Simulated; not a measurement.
# Sn2SeO (model structure): what the settings do to the optical spectrum

How far do the settings move the optical read-outs of Sn2SeO (model structure)? The cell was made here by substitution or stacking, whether or not such a phase is known.

Main program and level: unnamed code; DFT, PBE, plane-wave PAW, default files, scalar-relativistic, independent-particle optical response without local fields.

## (1) Set-up

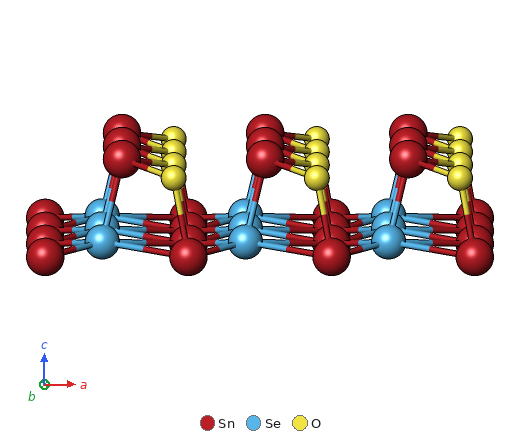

The starting structure, seen nearly edge on (tin red, selenium blue, oxygen yellow). 3×3×1 cells are drawn. Some periodic images of atoms are drawn too.

The cell holds 4 atoms: 2 Sn, 1 Se and 1 O. Cell: a = 4.327 Å, b = 3.757 Å, c = 29.350 Å, α = 90.0°, β = 90.0°, γ = 90.0°. All S replaced by O in a single layer of Sn2SeS. Vacuum lies along c. The height across the vacuum is the one that the program set for its solve, not the one typed.

## (2) Relaxation

Spectra hang on bond lengths, so the cell is first brought to its minimum.

This step: DFT, PBE, plane-wave PAW, default files, scalar-relativistic, relaxation.

Input file input.yaml:

```yaml
crystal:
  lattice:
    - [4.32715422, 0.0, 0.0]
    - [0.0, 3.75668975, 0.0]
    - [0.0, 0.0, 18.98312964]
  atoms:
    - { symbol: Sn, position: [0.0, 0.0, 0.42690976] }
    - { symbol: Sn, position: [0.53604503, 0.5, 0.57309024] }
    - { symbol: Se, position: [0.39821977, 0.5, 0.44060383] }
    - { symbol: O, position: [0.89690045, 0.0, 0.55321112] }
  periodic: [true, true, false]
kpoints:
  mp_grid: { grid: [6, 7, 1] }
scf:
  occupations: { method: fermi_dirac, width: 0.05 }
hamiltonian:
  xc: pbe
  pseudopotentials: { kind: paw }
output:
  forces: true
  stress: true
relax:
  f_tol: 0.02
  max_steps: 50
  cell: {}
```

On the command line:

```console
> dft run input.yaml --threads 4 --pin off --max-ram 8192MiB --backend cpu --events-out ev --progress --plain --runs-dir out
```

Numbers of over 12 decimals in the logs are rounded to 6 here.

What it wrote:

```text
[...]
cell:  # Å, volume = 540.1610 Å³
    - [4.916237, 0, 0]
    - [0, 3.743548, 0]
    - [0, 0, 29.349926]
  atoms:
    - { symbol: Sn, position: [-0.024672, -2.272209780406824e-18, 0.278739] }
    - { symbol: Sn, position: [0.641173, 0.500000, 0.372158] }
    - { symbol: Se, position: [0.375239, 0.500000, 0.290172] }
    - { symbol: O, position: [0.839426, 8.072617282521755e-18, 0.348503] }
[key lines of the parts left out:]
SCF converged after 9 iterations
Free energy (F): -18085.194130 eV
Fermi energy:    -4.190540 eV
P = ½ c Tr σ = 0.0177 N/m
```

The job ended after 34 s (4 threads of AMD EPYC 9R45, shared host; peak memory 0.97 GiB; 2.1 min of CPU time).

With the open boundary the program solves in a cell lengthened to 29.3 Å along the normal; volumes below are of that cell.

Step by step:

```tsv
step	energy less that of the first step (eV)	largest force component (eV/Å)	volume (Å³)
1	0.0000	1.8991	477.11
2	-0.7115	0.9363	479.62
3	-0.8619	0.4848	484.63
4	-0.9323	0.1171	499.21
5	-0.9499	0.0764	509.26
6	-0.9585	0.0628	521.66
7	-0.9612	0.0577	521.50
8	-0.9621	0.0394	521.36
9	-0.9633	0.0155	521.38
10*	-0.9826	0.0148	521.38
11	-0.9860	0.0410	527.22
12	-0.9864	0.0258	531.95
13	-0.9848	0.0488	538.36
14	-0.9860	0.0133	536.68
15*	-0.9906	0.0135	536.68
16	-0.9906	0.0209	538.14
17	-0.9892	0.0857	542.48
18	-0.9903	0.0114	540.16
19*	-0.9912	0.0114	540.16
```

Relaxation steps marked * repeat the geometry before them on a plane-wave basis chosen anew for their cell, so energy and pressure can jump there. Relaxation step 17 was tried and not accepted.

Forces are held to the 2 operations that the run works with; a distortion that breaks them can't arise in this run.

```tsv
cell as run	before	after	change
a (Å)	4.327	4.916	+13.6 %
b (Å)	3.757	3.744	-0.3 %
```

The atoms that moved most (Å, along periodic axes as changes of fractional coordinates times the final cell, across vacuum about the mean position):

```tsv
atom	dx	dy	dz	length
Sn2	0.517	0.000	0.044	0.519
O4	-0.283	0.000	-0.273	0.393
Se3	-0.113	0.000	0.153	0.190
Sn1	-0.121	0.000	0.077	0.144
```

The relaxed structure:

```cif
data_structure
_symmetry_space_group_name_H-M 'P 1'
_symmetry_Int_Tables_number 1
_cell_length_a 4.9162
_cell_length_b 3.7435
_cell_length_c 29.3499
_cell_angle_alpha 90.000
_cell_angle_beta 90.000
_cell_angle_gamma 90.000
_cell_volume 540.16
loop_
_atom_site_label
_atom_site_type_symbol
_atom_site_fract_x
_atom_site_fract_y
_atom_site_fract_z
_atom_site_occupancy
Sn1 Sn 0.97533 0.00000 0.27874 1
Sn2 Sn 0.64117 0.50000 0.37216 1
Se3 Se 0.37524 0.50000 0.29017 1
O4 O 0.83943 0.00000 0.34850 1
```

The relaxation ends with a largest force component of 0.011 eV/Å.

## (3) Spectrum

The spectrum is a sum over vertical transitions between filled and empty bands at the fixed density, so many empty bands are needed.

This step: DFT, PBE, plane-wave PAW, default files, scalar-relativistic, independent-particle optical response without local fields.

Input file input.yaml:

```yaml
crystal:
  lattice:
    - [4.916236559, 0.0, 0.0]
    - [0.0, 3.7435483206, 0.0]
    - [0.0, 0.0, 29.3499260054]
  atoms:
    - { symbol: Sn, position: [-0.0246718622, 0.0, 0.2787389874] }
    - { symbol: Sn, position: [0.6411725396, 0.5, 0.3721581607] }
    - { symbol: Se, position: [0.3752385009, 0.5, 0.2901724973] }
    - { symbol: O, position: [0.8394260716, 0.0, 0.3485025214] }
  periodic: [true, true, false]
kpoints:
  mp_grid: { grid: [6, 7, 1] }
scf:
  occupations: { method: fixed }
hamiltonian:
  xc: pbe
  pseudopotentials: { kind: paw }
output:
  optics:
    e_range: [0, 20]
    de: 0.05
    sigma: 0.1
    nscf_kmesh: { grid: [10, 12, 1] }
    bands: { spectra_wanted_up_to: 20 }
```

What it wrote:

```text
[...]
Crystal: 4 atoms, lattice volume = 540.161 Å³
Basis set: ecut = 420 eV, 10587 PW (Γ)
Bands: 30, of which v1, the nominal top of the filled ones, is band 25 counted from 1 (24 counted from 0)
[...]
k-points: 16 of 42 (time reversal used)
[...]
SCF 1 converged in 13 iterations: F = -18085.194165 eV  dr2 = 1.53e-12
[...]
SCF converged after 13 iterations
Free energy (F): -18085.194165 eV
[...]
Fermi energy:    -4.924257 eV
[...]
(head of the table of spectra)
# eps_inf(xx yy zz) = 2.871955 2.719173 2.008279
# eps_inf_bands = all
# eps_inf_summed_bands(xx yy zz) = 2.856341 2.703994 1.992966
# eps_inf_completed(xx yy zz) = 2.871955 2.719173 2.008279
# k_sum = mesh_cells
# eps2_relative_error = 0.0009
# eps_inf_relative_error = 0.0041
# f_sum_n_eff(xx yy zz) = 26.496234 26.807335 26.689592 of n_electrons = 50.000000
# f_sum_n_eff_momentum_only(xx yy zz) = 19.161008 19.289533 19.211025
# n_bands = 178
# n_bands_set_by = photon_energy
# valid_up_to_ev = 27.941069
# evaluated_top_ev = 77.500000
# all_electron_strengths = true
# band_completion = completed
# lanczos_steps = 5
# wanted_up_to_ev = 20.000000
# change_inside_cells = 0.0003 (estimated)
```

Wall time 90 s (4 threads); peak memory 3.3 GiB; 5.6 min of CPU time.

Numbers from this step:

* static polarisability along x: 4.372 Å
* onset (0.5 % absorbance, or the direct gap if higher): 1.587 eV
* strongest absorbance peak: 3.189 eV
* peak absorbance: 16.72 %
* least direct gap on the mesh: 1.551 eV
* bands summed: 178
* spectra valid up to: 27.94 eV
* program's estimate of the k-sum error in Im epsilon: 0.09 %
* electrons in the f-sum: 26.50

The absorbance of the free sheet has structure finer than the step of the table below, so its rows give means over 1 eV, whole bins alone (the curve runs from 0 to 20 eV). Peaks (eV: height): E ∥ x 2.6: 9.45, 3.2: 16.7, 3.9: 16.1, 4.7: 11.7, 5.1: 9.40, 7.3: 6.54; E ∥ y 3.4: 15.4, 5.2: 15.3, 5.8: 14.3, 7.8: 7.15.

Table of absorbance of the free sheet by photon energy; means over each step:

```tsv
photon energy (eV)	E ∥ x (%)	E ∥ y (%)
1	8.4e-4	0.0300
2	3.52	3.13
3	11.4	7.87
4	12.9	10.2
5	8.75	13.7
6	5.90	10.2
7	5.63	6.80
8	4.67	6.44
9	5.38	6.13
10	5.54	4.56
11	4.60	3.51
12	3.52	3.12
13	2.77	2.75
14	2.14	2.01
15	1.92	1.87
16	1.93	1.68
17	1.72	1.53
18	1.40	1.33
19	1.33	1.09
```

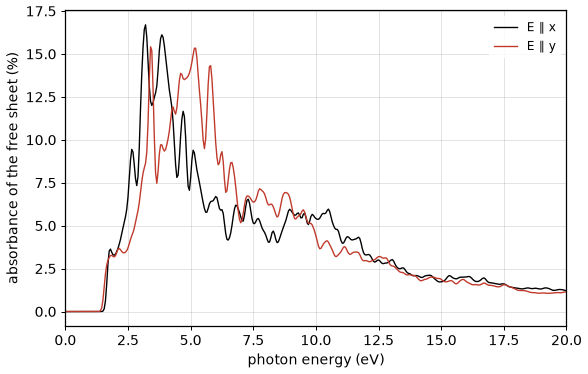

Absorbance of the free sheet, plotted against photon energy.

## (4) Functional r2SCAN

r2SCAN is a meta-GGA; through the kinetic-energy density it tends to open gaps somewhat over a GGA.

This step: DFT, r2SCAN, plane-wave PAW, default files, scalar-relativistic, independent-particle optical response without local fields.

Changes to input.yaml since step 3:

```diff
@@ -16,3 +16,3 @@
 hamiltonian:
-  xc: pbe
+  xc: r2scan
   pseudopotentials: { kind: paw }
```

What it wrote:

```text
[...]
Crystal: 4 atoms, lattice volume = 540.161 Å³
Basis set: ecut = 500 eV, 13671 PW (Γ), exchange–correlation on 144×120×864 points (64 copies of the dense FFT grid, shifted against one another)
Bands: 30, of which v1, the nominal top of the filled ones, is band 25 counted from 1 (24 counted from 0)
[...]
k-points: 16 of 42 (time reversal used)
[...]
SCF 1 converged in 12 iterations: F = -18124.143860 eV  dr2 = 8.71e-12
[...]
SCF converged after 12 iterations
Free energy (F): -18124.143860 eV
[...]
Fermi energy:    -5.158069 eV
[...]
(head of the table of spectra)
# eps_inf(xx yy zz) = 2.563824 2.441532 1.887157
# eps_inf_bands = all
# eps_inf_summed_bands(xx yy zz) = 2.547998 2.426137 1.871593
# eps_inf_completed(xx yy zz) = 2.563824 2.441532 1.887157
# k_sum = mesh_cells
# eps2_relative_error = 0.0010
# eps_inf_relative_error = 0.0044
# f_sum_n_eff(xx yy zz) = 27.155616 27.473602 27.327145 of n_electrons = 50.000000
# f_sum_n_eff_momentum_only(xx yy zz) = 18.054617 18.199622 18.096703
# n_bands = 175
# n_bands_set_by = photon_energy
# valid_up_to_ev = 28.472263
# evaluated_top_ev = 79.000000
# all_electron_strengths = true
# band_completion = completed
# lanczos_steps = 5
# wanted_up_to_ev = 20.000000
# change_inside_cells = 0.0003 (estimated)
```

The job ended after 2.5 min (4 threads; peak memory 4.6 GiB).

Numbers from this step:

| Property | Result |
| --- | --- |
| static polarisability along x | 3.652 Å |
| onset (0.5 % absorbance, or the direct gap if higher) | 1.868 eV |
| strongest absorbance peak | 3.590 eV |
| peak absorbance | 17.77 % |
| least direct gap on the mesh | 1.832 eV |
| bands summed | 175 |
| spectra valid up to | 28.47 eV |
| program's estimate of the k-sum error in Im epsilon | 0.1 % |
| electrons in the f-sum | 27.16 |

The absorbance of the free sheet, E ∥ x has structure finer than the step of the table below, so its rows give means over 1 eV, whole bins alone (the curve runs from 0 to 20 eV). Peaks (eV: height): base run 2.6: 9.45, 3.2: 16.7, 3.9: 16.1, 4.7: 11.7, 5.1: 9.40, 7.3: 6.54; functional r2SCAN 3.6: 17.7, 4.2: 15.7, 5.2: 13.2, 5.6: 9.09, 7.8: 6.48, 10.9: 6.60.

The runs together, line E ∥ x. Absorbance of the free sheet, E ∥ x against photon energy; means over each step:

```tsv
photon energy (eV)	base run (%)	functional r2SCAN (%)
1	8.4e-4	0
2	3.52	1.78
3	11.4	7.74
4	12.9	14.5
5	8.75	10.1
6	5.90	7.05
7	5.63	5.54
8	4.67	5.77
9	5.38	4.80
10	5.54	5.48
11	4.60	5.49
12	3.52	4.08
13	2.77	3.27
14	2.14	2.64
15	1.92	2.16
16	1.93	1.90
17	1.72	1.99
18	1.40	1.72
19	1.33	1.43
```

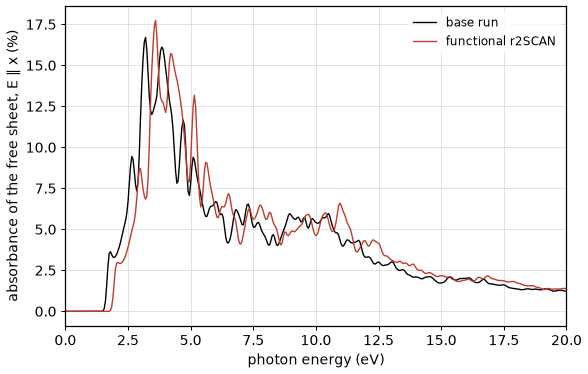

Absorbance of the free sheet, E ∥ x against photon energy.

The static polarisability goes from 4.37 to 3.65 Å, the least direct gap goes from 1.55 to 1.83 eV, the onset goes from 1.59 to 1.87 eV and the strongest peak goes from 3.19 to 3.59 eV, at 1.7 times the base run's time.

## (5) Summary of results

```
static polarisability along x                         : 4.37 Å
onset (0.5 % absorbance, or the direct gap if higher) : 1.59 eV
strongest absorbance peak                             : 3.19 eV
peak absorbance                                       : 16.7 %
```

What this shows: The static polarisability moves in “functional r2SCAN” (-16 %). In the base run the highest peak of the absorbance is 16.7 % of normally incident light, at 3.19 eV (E ∥ x, up to 20 eV). Excitons and phonon-assisted transitions are missing, and so are local fields; PBE gaps are as a rule too small, which pulls the onset down and the polarisability up. In the base run ε includes the program's bounded estimate of what the bands above those summed add. Spin-orbit coupling is left out although heavy atoms are present. In the base run the cell is 29.3 Å high, and the in-plane polarisability is (ε − 1) times that height over 4π; a run in another cell uses its own height.

[Logs are printed without paths, hosts, clocks, repeated set-up lines and the standing remarks that a program may print on its own settings, such as how far it seeks lower states.]

[Hosts, paths, dates, database ids (printed as entryN), source tags and the programs' standing remarks are cut or masked in the printed files.]
